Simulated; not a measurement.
# Relaxation around an I vacancy in NaI

An I vacancy in NaI, a crystal with space group Fm3̄m: charge state −1, in a supercell of 53 atoms. The atoms were relaxed with PBEsol.

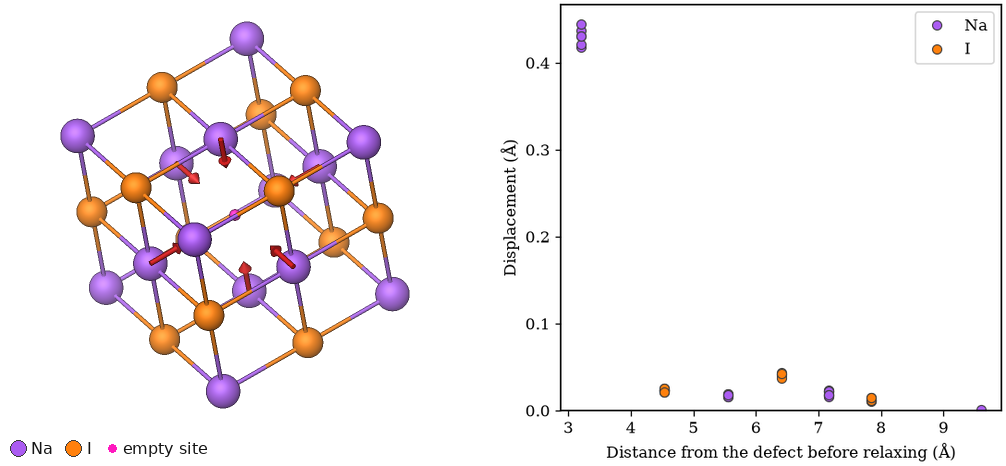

Left: the surroundings of the defect before relaxing, with arrows 3 times as long as the displacements. Right: how far each atom moves.

The nearest neighbours of the empty site are six Na. Their distance from it shrinks from 3.20 to 2.77 Å on average. The largest displacement is 0.44 Å; beyond 6.8 Å, half the shortest distance between a defect and its periodic image, no atom moves by more than 0.03 Å.

Run time: 3.1 min on 4 threads of Arm Neoverse V1, shared host (relaxation of atoms, PBEsol, Na27I26, 53 atoms, charge -1, k-mesh 1×1×1, cutoff 420 eV).
